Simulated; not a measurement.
## SrO (Fm-3m): Te_O, q = 0

Wanted: the geometry of Te_O at charge 0 in SrO (Fm-3m), and the states that it brings. We take a cell of 24 host atoms with 1 O taken out and 1 Te put in.

Method: plane-wave PAW DFT, r2SCAN; relaxation and single points of a defect supercell.

## (1) Starting point

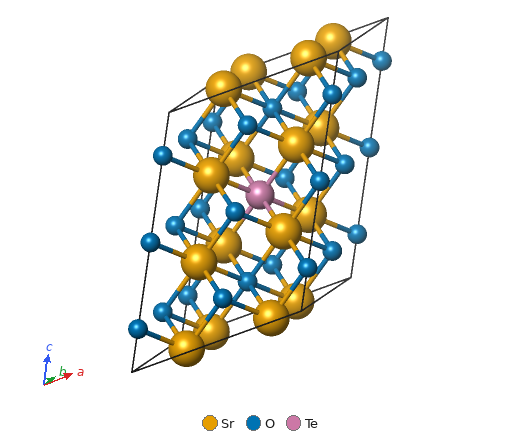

The cell as given, slightly off an axis (strontium orange, oxygen blue, tellurium pink). Some periodic images of atoms are drawn too.

The cell holds 24 atoms: 12 Sr, 11 O and 1 Te. Its edges and angles: a = 7.298 Å, b = 7.298 Å, c = 10.947 Å, α = 60.0°, β = 60.0°, γ = 60.0°. It derives from SrO (space group Fm-3m). Nearest the centre at fractional (0.500, 0.500, 0.667): Te24 at 0.00 Å, Sr15 at 2.58 Å, Sr11 at 2.58 Å, Sr21 at 2.58 Å, Sr5 at 2.58 Å, Sr17 at 2.58 Å, Sr9 at 2.58 Å, O14 at 3.65 Å.

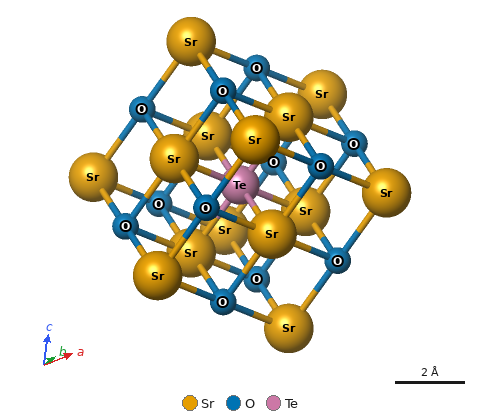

The atoms within 5 Å of the centre.

The host's dielectric constants go in as inputs: 3.86 for the electrons alone, 21.43 with the ions, computed on the host (DFPT, PBEsol, on the r2SCAN cell), and a cell off the functional's own equilibrium shifts the ionic part.

The cell's shortest repeat is 7.3 Å.

## (2) Geometry, r2SCAN

Each atom starts 0.03 Å or so off its site in a random direction: a symmetric start keeps its symmetry, and would miss off-centre moves and Jahn–Teller distortions. Forces are taken at one point at (¼, ¼, ¼).

q0.relax/input.yaml

```yaml
crystal:
  lattice:
    - [0.0, 5.16027195, 5.16027195]
    - [5.16027195, 0.0, 5.16027195]
    - [7.74040792, 7.74040792, 0.0]
  atoms:
    - { symbol: Sr, position: [0.25, 0.25, 0.16666667] }
    - { symbol: O, position: [0.0, 0.0, 0.0] }
    - { symbol: Sr, position: [0.25, 0.25, 0.5] }
    - { symbol: O, position: [0.0, 0.0, 0.33333333] }
    - { symbol: Sr, position: [0.25, 0.25, 0.83333333] }
    - { symbol: O, position: [0.0, 0.0, 0.66666667] }
    - { symbol: Sr, position: [0.25, 0.75, 0.16666667] }
    - { symbol: O, position: [0.0, 0.5, 0.0] }
    - { symbol: Sr, position: [0.25, 0.75, 0.5] }
    - { symbol: O, position: [0.0, 0.5, 0.33333333] }
    - { symbol: Sr, position: [0.25, 0.75, 0.83333333] }
    - { symbol: O, position: [0.0, 0.5, 0.66666667] }
    - { symbol: Sr, position: [0.75, 0.25, 0.16666667] }
    - { symbol: O, position: [0.5, 0.0, 0.0] }
    - { symbol: Sr, position: [0.75, 0.25, 0.5] }
    - { symbol: O, position: [0.5, 0.0, 0.33333333] }
    - { symbol: Sr, position: [0.75, 0.25, 0.83333333] }
    - { symbol: O, position: [0.5, 0.0, 0.66666667] }
    - { symbol: Sr, position: [0.75, 0.75, 0.16666667] }
    - { symbol: O, position: [0.5, 0.5, 0.0] }
    - { symbol: Sr, position: [0.75, 0.75, 0.5] }
    - { symbol: O, position: [0.5, 0.5, 0.33333333] }
    - { symbol: Sr, position: [0.75, 0.75, 0.83333333] }
    - { symbol: Te, position: [0.5, 0.5, 0.66666667] }
  host:
    repeats: [2, 2, 3]
    atoms:
      - { symbol: Sr, position: [0.5, 0.5, 0.5] }
      - { symbol: O, position: [0.0, 0.0, 0.0] }
basis:
  ecutwfc: 500
  xc_grid: 2
hamiltonian:
  xc: r2scan
  pseudopotentials: { kind: paw, paw: { folder: soft_1 } }
kpoints:
  mp_grid: { grid: [1, 1, 1], shift: [0.25, 0.25, 0.25] }
scf:
  occupations: { method: fixed }
  max_iter: 100
output:
  forces: true
  charged_corrections:
    epsilon: 3.86
    static_epsilon: 21.43
    defect_position: [0.5, 0.5, 0.666667]
relax:
  f_tol: 0.01
  max_steps: 80
  random_displacement: { amplitude: 0.03, seed: 3783 }
checkpoint:
  write: "../q0.relax.run"
  compress: false
  write_wavefunctions: true
  write_every: 100000
```

Started as:

```sh
dft run input.yaml --threads 8 --pin off --max-ram 15073MiB --backend cpu --events-out ev --progress --plain --runs-dir out
```

Numbers of over 12 decimals in the logs are rounded to 6 here.

The program printed:

```text
[... repeated set-up lines and file paths are left out, and long positions are rounded to six places ...]
Engine: dft, aarch64-unknown-linux-gnu
Pseudopotentials: kind: paw
Pseudopotential: Sr, paw, valence charge 10, recommended cutoff 500 eV (meta_gga), soft_1/Sr.paw
Pseudopotential: O, paw, valence charge 6, recommended cutoff 500 eV (meta_gga), soft_1/O.paw
Pseudopotential: Te, paw, valence charge 16, recommended cutoff 500 eV (meta_gga), soft_1/Te.paw
Functional definition: r2SCAN
  parameter k0 = 0.174
  parameter k1 = 0.065
  parameter a1 = 4.9479
  exchange = r2scan_x(k0 = k0, k1 = k1, a1 = a1)
  correlation = r2scan_c
Crystal: 24 atoms, lattice volume = 412.229 Å³
Basis set: ecut = 500 eV, 10419 PW (Γ), exchange–correlation on 108×108×160 points (8 copies of the dense FFT grid, shifted against one another)
Bands: 125, of which v1, the nominal top of the filled ones, is band 101 counted from 1 (100 counted from 0)
Symmetry: 1 space group operations
k-points: 1
Non-local potential: Sr, projectors of the file, l = 0: 3, l = 1: 2, l = 2: 2
Non-local potential: O, projectors of the file, l = 0: 2, l = 1: 2, l = 2: 1
Non-local potential: Te, projectors of the file, l = 0: 2, l = 1: 2, l = 2: 2, l = 3: 1
PAW form: soft (Blöchl's): semilocal exchange-correlation on the pseudo side does not see the compensation charge
PAW frozen core: Sr, regenerated for the run's functional (the file was generated under x = pbe(κ = 0.804, μ = 0.219515), c = pbe(β = 0.066725))
PAW frozen core: O, regenerated for the run's functional (the file was generated under x = pbe(κ = 0.804, μ = 0.219515), c = pbe(β = 0.066725))
PAW frozen core: Te, regenerated for the run's functional (the file was generated under x = pbe(κ = 0.804, μ = 0.219515), c = pbe(β = 0.066725))
PAW one-centre angular grid: Sr, 302 points (default); XC on 160 Gauss nodes
PAW one-centre angular grid: O, 302 points (default); XC on 160 Gauss nodes
PAW one-centre angular grid: Te, 590 points (default); XC on 160 Gauss nodes
Initial density: superposition of atomic densities (chi_scale 0.1, normalization cell, long waves kept (reshape's long-wave potential 0.30 eV rms))
Initial wavefunctions: pseudopotential atomic-orbital guess
Functional: x = r2scan, c = r2scan; τ floored in thin density (d = 2e-4 eV/Å³)
SCF iter   1: F=—  HF=-55944.551468 eV  |F-HF|=—  |Δ(HF+E_count)|=         —  Δρ=8.63e-2  dr2=3.20e1  dr2_τ=1.12e0  ethr=3.10e-3  ⟨swp⟩=11.0  Hψ=525  notcnv=0  defer=22
preconditioner: auto → Resta (q_TF=auto, 2.422 Å⁻¹)  ε∞=3.3  [insulator: Δε(μ)=1.695 eV  Ē_g=15.787 eV  n_scr=88 (ndim 8)  ℏωp=23.7 eV  f_vac=0.000  ε∞_Penn≈3.3]
SCF iter   2: F=—  HF=-55942.134775 eV  |F-HF|=—  |Δ(HF+E_count)|=    2.42e0  Δρ=3.85e-2  dr2=7.15e0  dr2_τ=1.11e0  ethr=3.10e-3  ⟨swp⟩=6.0  Hψ=270  notcnv=0  defer=21
SCF iter   3: F=—  HF=-55941.475353 eV  |F-HF|=—  |Δ(HF+E_count)|=   6.59e-1  Δρ=1.66e-2  dr2=1.51e0  dr2_τ=5.21e-2  ethr=3.10e-3  ⟨swp⟩=3.0  Hψ=173  notcnv=0  defer=21
SCF iter   4: F=—  HF=-55941.839731 eV  |F-HF|=—  |Δ(HF+E_count)|=   3.64e-1  Δρ=4.09e-3  dr2=6.87e-2  dr2_τ=6.96e-3  ethr=7.50e-4  ⟨swp⟩=6.0  Hψ=242  notcnv=0  defer=22
SCF iter   5: F=—  HF=-55941.851508 eV  |F-HF|=—  |Δ(HF+E_count)|=   1.18e-2  Δρ=1.53e-3  dr2=7.87e-3  dr2_τ=8.05e-4  ethr=3.40e-5  ⟨swp⟩=6.0  Hψ=253  notcnv=0  defer=22
SCF iter   6: F=—  HF=-55941.851876 eV  |F-HF|=—  |Δ(HF+E_count)|=   3.68e-4  Δρ=9.68e-4  dr2=3.13e-3  dr2_τ=3.66e-4  ethr=3.89e-6  ⟨swp⟩=3.0  Hψ=198  notcnv=0  defer=22
SCF iter   7: F=—  HF=-55941.851511 eV  |F-HF|=—  |Δ(HF+E_count)|=   3.65e-4  Δρ=2.77e-4  dr2=2.62e-4  dr2_τ=1.48e-5  ethr=1.55e-6  ⟨swp⟩=2.0  Hψ=145  notcnv=0  defer=22
SCF iter   8: F=—  HF=-55941.851870 eV  |F-HF|=—  |Δ(HF+E_count)|=   3.59e-4  Δρ=6.80e-5  dr2=1.73e-5  dr2_τ=8.45e-7  ethr=1.30e-7  ⟨swp⟩=2.0  Hψ=226  notcnv=0  defer=22
SCF iter   9: F=-55941.851868 eV  HF=-55941.851870 eV  |F-HF|=1.70e-6  |Δ(HF+E_count)|=   1.22e-7  Δρ=2.53e-5  dr2=2.24e-6  dr2_τ=2.35e-7  ethr=1.24e-9  ⟨swp⟩=7.0  Hψ=538  notcnv=0
SCF 1 converged in 9 iterations: F = -55941.851868 eV  dr2 = 2.24e-6
  greatest PAW one-centre occupation: 0.998 electrons in one spin orbital (limit 2), on the Te atom at site 23 (counted from 0), in its partial waves of l = 2
relax step   1: F+E_penalty+E_count = -55941.85186801 eV  Δ(F+E_penalty+E_count) = +0.000e0 eV  max|allowed force component| = 6.674e0 eV/Å  Δτ_max = 0.0000 Å  (9 SCF iters, dr2 threshold 2.50e-6 eV, accepted)
[... the SCF cycles and remarks between the steps are left out from here to the last step ...]
relax step   2: F+E_penalty+E_count = -55946.03976874 eV  Δ(F+E_penalty+E_count) = -4.188e0 eV  max|allowed force component| = 1.186e0 eV/Å  Δτ_max = 0.1950 Å  (7 SCF iters, dr2 threshold 1.00e-4 eV, accepted)
relax step   3: F+E_penalty+E_count = -55946.60889543 eV  Δ(F+E_penalty+E_count) = -5.691e-1 eV  max|allowed force component| = 4.995e-1 eV/Å  Δτ_max = 0.1816 Å  (7 SCF iters, dr2 threshold 8.79e-5 eV, accepted)
relax step   4: F+E_penalty+E_count = -55946.76136646 eV  Δ(F+E_penalty+E_count) = -1.525e-1 eV  max|allowed force component| = 3.000e-1 eV/Å  Δτ_max = 0.0862 Å  (7 SCF iters, dr2 threshold 1.56e-5 eV, accepted)
relax step   5: F+E_penalty+E_count = -55946.75584930 eV  Δ(F+E_penalty+E_count) = +5.517e-3 eV  max|allowed force component| = 2.826e-1 eV/Å  Δτ_max = 0.0936 Å  (6 SCF iters, dr2 threshold 1.60e-5 eV, rejected (line search))
relax step   6: F+E_penalty+E_count = -55946.80093799 eV  Δ(F+E_penalty+E_count) = -3.957e-2 eV  max|allowed force component| = 1.292e-1 eV/Å  Δτ_max = 0.0463 Å  (8 SCF iters, accepted)
relax step   7: F+E_penalty+E_count = -55946.80638226 eV  Δ(F+E_penalty+E_count) = -5.444e-3 eV  max|allowed force component| = 9.736e-3 eV/Å  Δτ_max = 0.0194 Å  (5 SCF iters, dr2 threshold 3.10e-6 eV, accepted)
iter 1 solved again at ethr=7.31e-10 eV; its pass at ethr=3.10e-3 eV (dr2=1.48e-6 eV) is discarded
SCF iter   1: F=—  HF=-55946.806383 eV  |F-HF|=—  |Δ(HF+E_count)|=         —  Δρ=2.02e-5  dr2=1.48e-6  dr2_τ=2.34e-7  ethr=7.31e-10  ⟨swp⟩=1.0  Hψ=311  notcnv=0  defer=21
SCF iter   2: F=—  HF=-55946.806383 eV  |F-HF|=—  |Δ(HF+E_count)|=   2.29e-7  Δρ=8.04e-6  dr2=2.62e-7  dr2_τ=4.43e-8  ethr=7.31e-10  ⟨swp⟩=2.0  Hψ=193  notcnv=0  defer=21
SCF iter   3: F=-55946.806383 eV  HF=-55946.806383 eV  |F-HF|=2.38e-8  |Δ(HF+E_count)|=   2.54e-8  Δρ=4.30e-6  dr2=7.89e-8  dr2_τ=4.81e-9  ethr=4.95e-11  ⟨swp⟩=5.0  Hψ=422  notcnv=0
SCF 8 converged in 3 iterations: F = -55946.806383 eV  dr2 = 7.89e-8
relax step   8: F+E_penalty+E_count = -55946.80638299 eV  Δ(F+E_penalty+E_count) = -7.240e-7 eV  max|allowed force component| = 9.649e-3 eV/Å  Δτ_max = 0.0000 Å  (3 SCF iters, accepted)
NSCF: frozen V_eff on 1 k-points
the band table was solved once a step of the walk had ended and its energy, with any forces and stress, was formed, with the checks that follow a solve (771 applications of the Hamiltonian). They found nothing against the state; [...]
iter 1 solved again at ethr=3.91e-11 eV; its pass at ethr=3.10e-3 eV (dr2=7.89e-8 eV) is discarded
SCF iter   1: F=—  HF=-55946.806383 eV  |F-HF|=—  |Δ(HF+E_count)|=         —  Δρ=4.30e-6  dr2=7.88e-8  dr2_τ=4.80e-9  ethr=3.91e-11  ⟨swp⟩=1.0  Hψ=348  notcnv=0
SCF iter   2: F=-55946.806383 eV  HF=-55946.806383 eV  |F-HF|=1.19e-8  |Δ(HF+E_count)|=   2.01e-8  Δρ=2.64e-6  dr2=3.17e-8  dr2_τ=1.33e-9  ethr=3.90e-11  ⟨swp⟩=4.0  Hψ=335  notcnv=0
SCF 9 converged in 2 iterations: F = -55946.806383 eV  dr2 = 3.17e-8
NSCF: frozen V_eff on 1 k-points
the band table was solved once a step of the walk had ended and its energy, with any forces and stress, was formed, with the checks that follow a solve (568 applications of the Hamiltonian). They found nothing against the state; [...]
SCF converged after 2 iterations
Free energy (F): -55946.806383 eV
Harris-Foulkes:  -55946.806383 eV  (|F-HF|=1.19e-8)
Internal energy: -55946.806383 eV  (E = F + TS)
E sigma→0 (E₀):  -55946.806383 eV
Fermi energy:    8.915470 eV
--- Per-component energies (eV) ---
  E_band       = -956.770438
  E_kinetic    = 4899.400233
  E_local      = -11612.126943  (includes V_loc(G=0)·N_el)
  E_nonlocal   = 3432.033994
  E_hartree    = 3446.867816
  E_xc         = -2907.705080
  E_vxc        = -3326.794210  (∫ρ·V_xc dr)
  E_paw        = -39053.583776  (= ΣΔE_a)
  E_vpaw       = -1431.988251  (= ΣTr[D̂ρ^β])
  E_aug_tail   = 0.003009  (compensation charges beyond the density's cutoff)
  E_vtau       = 188.965925  (kinetic-family band-sum trace: ∫τ·v_τ [+ j·A + Jᵃ·Aᵃ] dr)
  E_ewald      = -14149.876724
  E_core_change = -1.818913  (= ΣΔE_core)
  E_smearing   = -0.000000  (= −TS)
  E_closure    = -0.000000  (closes the sum)
  Σ components = -55946.806383   (vs F -55946.806383, Δ=0.00e0)
--- Forces (eV/Å), atoms counted from 1 ---
  atom   1  Sr     0.00124198    -0.00348251     0.00519410
  atom   2  O     -0.00210605    -0.00330021     0.00053046
  atom   3  Sr    -0.00065725    -0.00442422    -0.00291282
  atom   4  O      0.00569271     0.00730230     0.00060688
  atom   5  Sr    -0.00231995    -0.00168166     0.00220367
  atom   6  O      0.00309028     0.00279321     0.00011886
  atom   7  Sr     0.00146819    -0.00267001    -0.00070745
  atom   8  O      0.00809048    -0.00005656     0.00364961
  atom   9  Sr     0.00037337     0.00188628     0.00040547
  atom  10  O     -0.00671012    -0.00281543    -0.00234851
  atom  11  Sr    -0.00439990    -0.00035828     0.00131982
  atom  12  O      0.00064542     0.00031166    -0.00017399
  atom  13  Sr    -0.00410291     0.00286308     0.00181091
  atom  14  O      0.00040562     0.00995262     0.00089662
  atom  15  Sr     0.00208075     0.00015302    -0.00165337
  atom  16  O     -0.00344143    -0.00769442     0.00040918
  atom  17  Sr    -0.00372903    -0.00549030    -0.00103742
  atom  18  O      0.00104260     0.00022410    -0.00070971
  atom  19  Sr     0.00067421     0.00479024    -0.00377827
  atom  20  O      0.00508364     0.00293930    -0.00534060
  atom  21  Sr     0.00130451     0.00188599    -0.00557025
  atom  22  O     -0.00259400    -0.00148906     0.00525735
  atom  23  Sr     0.00073379     0.00502170     0.00017109
  atom  24  Te     0.00091858     0.00075142     0.00185810
  max |Σ_I F_I| component: 7.41e-3 eV/Å
--- Band table (eV) ---
  k-point 0: bands = ["-26.1949", "-26.1889", "-26.1425", "-26.1231", [... 117 left out ...] "16.2330", "16.4959", "16.5192", "16.6176"]
--- Relaxed structure (8 steps of the walk, 7 accepted, 0 SCFs on fresh bases) ---
  F+E_penalty+E_count = -55946.80638299 eV   max|allowed force component| = 9.649e-3 eV/Å
  atoms:
    - { symbol: Sr, position: [0.259444, 0.257268, 0.154033] }
    - { symbol: O, position: [-0.012303, -0.014410, 0.025390] }
    - { symbol: Sr, position: [0.250530, 0.248301, 0.506362] }
    - { symbol: O, position: [0.014383, 0.012355, 0.307774] }
    - { symbol: Sr, position: [0.224037, 0.222070, 0.858313] }
    - { symbol: O, position: [0.001122, -0.000972, 0.666499] }
    - { symbol: Sr, position: [0.263332, 0.736689, 0.166673] }
    - { symbol: O, position: [-0.009241, 0.502290, 0.004757] }
    - { symbol: Sr, position: [0.227946, 0.781110, 0.480451] }
    - { symbol: O, position: [0.011450, 0.495594, 0.328605] }
    - { symbol: Sr, position: [0.219009, 0.772043, 0.852847] }
    - { symbol: O, position: [0.000983, 0.499028, 0.666689] }
    - { symbol: Sr, position: [0.738678, 0.261297, 0.166708] }
    - { symbol: O, position: [0.504399, -0.011192, 0.004699] }
    - { symbol: Sr, position: [0.783358, 0.225987, 0.480356] }
    - { symbol: O, position: [0.497592, 0.009283, 0.328669] }
    - { symbol: Sr, position: [0.774101, 0.217225, 0.852864] }
    - { symbol: O, position: [0.501160, -0.001108, 0.666636] }
    - { symbol: Sr, position: [0.742686, 0.740714, 0.179304] }
    - { symbol: O, position: [0.503491, 0.501359, -0.001595] }
    - { symbol: Sr, position: [0.777980, 0.775945, 0.475207] }
    - { symbol: O, position: [0.498692, 0.496657, 0.334757] }
    - { symbol: Sr, position: [0.751671, 0.749896, 0.826971] }
    - { symbol: Te, position: [0.501029, 0.498909, 0.666602] }
```

Elapsed: 26 s, on 8 threads of Arm Neoverse V1, shared host; peak memory 0.88 GiB; 2.9 min of CPU time.

Relaxation path:

```tsv
step	energy less that of the first step (eV)	largest force component (eV/Å)
1	0.0000	6.6741
2	-4.1879	1.1861
3	-4.7570	0.4995
4	-4.9095	0.3000
5	-4.9040	0.2826
6	-4.9491	0.1292
7	-4.9545	0.0097
8	-4.9545	0.0096
```

Relaxation step 5 was tried and not accepted.

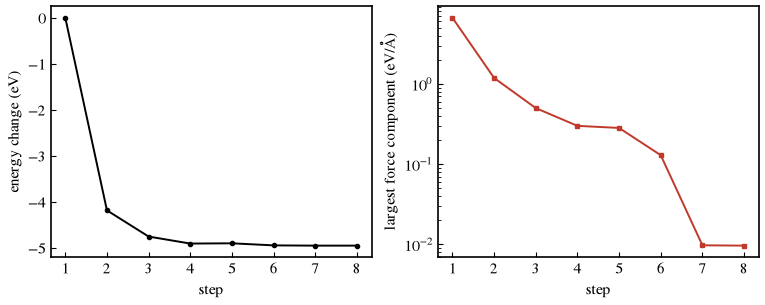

Energy and largest force along the relaxation.

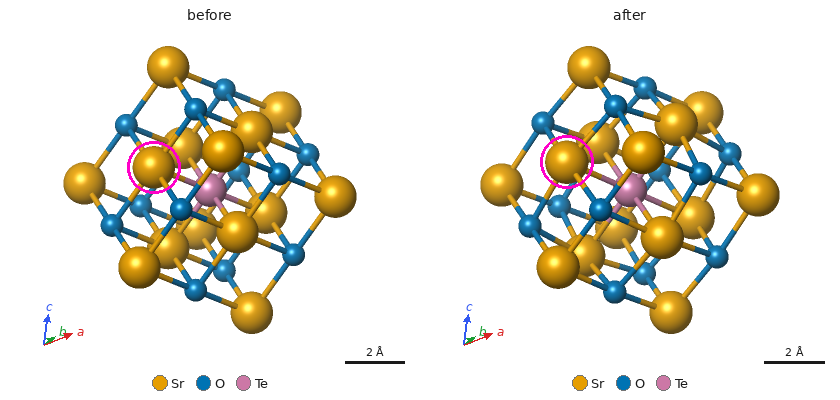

Before and after: the atoms that start within 5 Å of the centre. Sr5, which moves most, is ringed if it is among them.

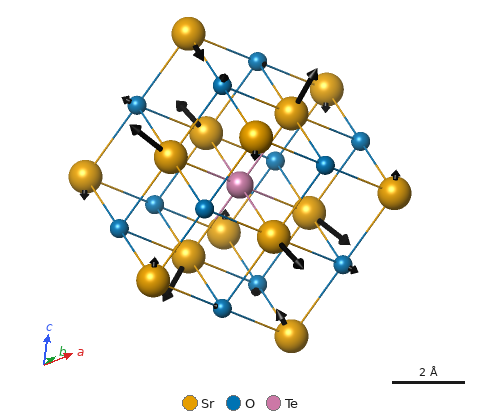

Displacements in the relaxation from the typed sites near the centre, exaggerated, the mean shift taken out; the longest in the cell stands for 0.29 Å.

The atoms that moved most (Å, from the sites as typed, ahead of the random displacement, the mean shift of all atoms taken out):

```tsv
atom	dx	dy	dz	length
Sr5	0.054	0.054	-0.279	0.289
Sr21	-0.053	-0.053	0.278	0.288
Sr15	-0.271	0.015	0.048	0.275
Sr9	0.014	-0.270	0.046	0.275
Sr11	0.270	-0.014	-0.047	0.274
Sr17	-0.013	0.270	-0.045	0.274
O4	-0.129	-0.129	0.138	0.228
O2	0.127	0.128	-0.138	0.227
```

Final coordinates:

```xyz
24
Lattice="0.0000 5.1603 5.1603 5.1603 0.0000 5.1603 7.7404 7.7404 0.0000" Properties=species:S:1:pos:R:3 pbc="T T T"
Sr    2.5199    2.5311    2.6664
O     0.1222    0.1330   -0.1378
Sr    5.2008    5.2123    2.5741
O     2.4460    2.4565    0.1380
Sr    7.7896    7.7998    2.3020
O     5.1540    5.1648    0.0008
Sr    5.0916    2.6490    5.1604
O     2.6288   -0.0109    2.5443
Sr    7.7496    4.8952    5.2070
O     5.1009    2.6026    2.6165
Sr   10.5853    7.7315    5.1141
O     7.7356    5.1655    2.5802
Sr    2.6388    5.1022    5.1601
O    -0.0214    2.6392    2.5451
Sr    4.8843    7.7605    5.2085
O     2.5919    5.1117    2.6156
Sr    7.7225   10.5961    5.1155
O     5.1543    7.7462    2.5804
Sr    5.2102    5.2203    7.6547
O     2.5748    2.5858    5.1853
Sr    7.6824    7.6929    8.0187
O     5.1540    5.1645    5.1363
Sr   10.2708   10.2799    7.7485
Te    7.7343    7.7452    5.1599
```

The largest force component ends at 0.0096 eV/Å, within the tolerance of 0.01 eV/Å. The energy fell by 4.95 eV, counted from the randomly displaced start.

Neighbours of Te24 at the end:

```tsv
atom	distance (Å)
Sr15	2.850
Sr9	2.850
Sr17	2.851
Sr11	2.851
Sr5	2.859
Sr21	2.860
O12	3.648
O18	3.648
O6	3.649
O22	3.649
O20	3.650
```

[end of part 1 of 2]

[Logs are printed without paths, hosts, clocks, repeated set-up lines and the standing remarks that a program may print on its own settings, such as how far it seeks lower states.]

[Hosts, paths, dates, database ids (printed as entryN), source tags and the programs' standing remarks are cut or masked in the printed files.]

[A defect's name tells the site on which it was built; relaxed atoms can leave that site.]

[For some hosts the program warned that the k-mesh of the response run may be too coarse for force constants and the static dielectric constant; such warnings are not shown here.]
